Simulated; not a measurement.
# PtTe₂: electrical resistivity against temperature

Moncheite (PtTe₂, space group P3̄m1, No. 164), with a = 4.092 Å and c = 5.353 Å. Computed with PBE: phonons by linear response on 3 × 3 × 2 wavevectors and couplings interpolated to a 12 × 12 × 8 mesh, at the computed lattice constants.

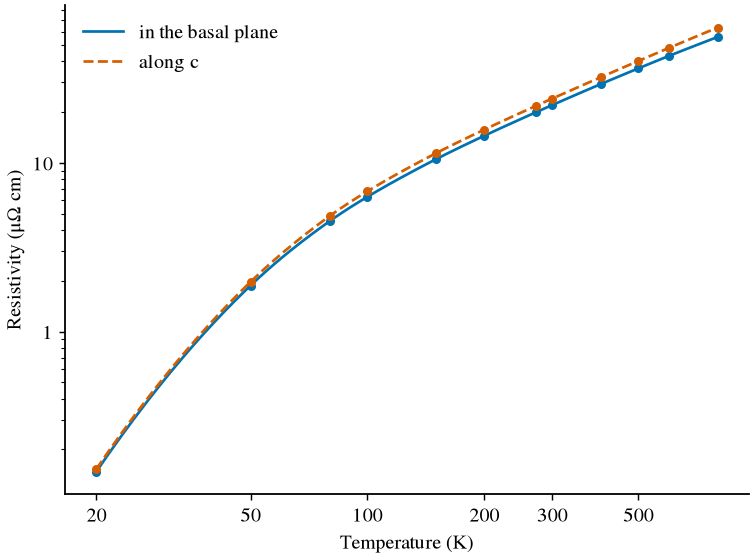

At 300 K scattering by phonons gives 22.0 μΩ cm in the basal plane and 24.1 μΩ cm along c. Above room temperature the resistivity in the basal plane rises as T to the power 0.95, almost in proportion to T. Between the two finest meshes of electron states the mean over directions at 300 K still changes by 7 %. Impurities, defects and surfaces, which add to the resistivity of a real sample, are left out.

Spin–orbit coupling is left out; with Pt in the crystal it can change these values noticeably.

Its layers are held together partly by dispersion forces, which PBE leaves out, so spacings and soft modes between them are uncertain.

Run time: 7.6 min on 8 threads of Arm Neoverse V2, shared host (DFPT phonons and electron-phonon coupling, PBE, Te2Pt, 3 atoms, k-mesh 9×9×6, cutoff 420 eV, q-mesh 3×3×2, dense mesh 12×12×8).
